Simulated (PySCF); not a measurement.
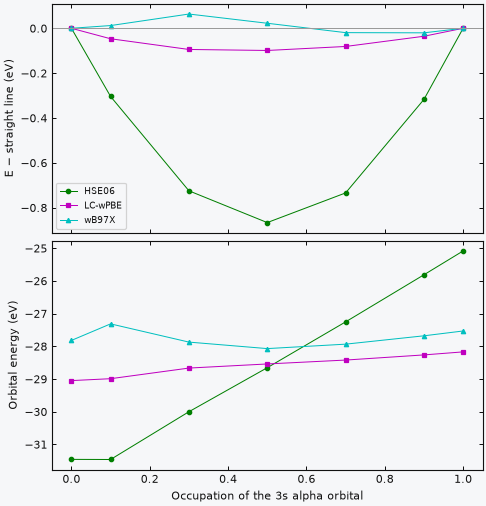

One 3s alpha orbital of Al²⁺ ([Ne] 3s) is emptied in steps. The plot gives the energy less the straight line between the integer ends; the lower panel gives the orbital energy. PySCF, aug-cc-pV(D+d)Z, non-relativistic, unrestricted single determinants, no spin-orbit coupling.

Question: Describe the curvature of each method.

Answer: HSE06: convex (delocalisation error), largest departure −0.87 eV, removal energy 28.62 eV, orbital energy from −25.1 eV when full to −31.5 eV when empty; LC-wPBE: convex (delocalisation error), largest departure −0.099 eV, removal energy 28.57 eV, orbital energy from −28.2 eV when full to −29.0 eV when empty; wB97X: S-shaped, with the curvature changing sign, largest departure 0.064 eV, removal energy 27.81 eV, orbital energy from −27.5 eV when full to −27.8 eV when empty. The measured removal energy is 28.45 eV. The exact energy is a straight line between whole electron numbers.
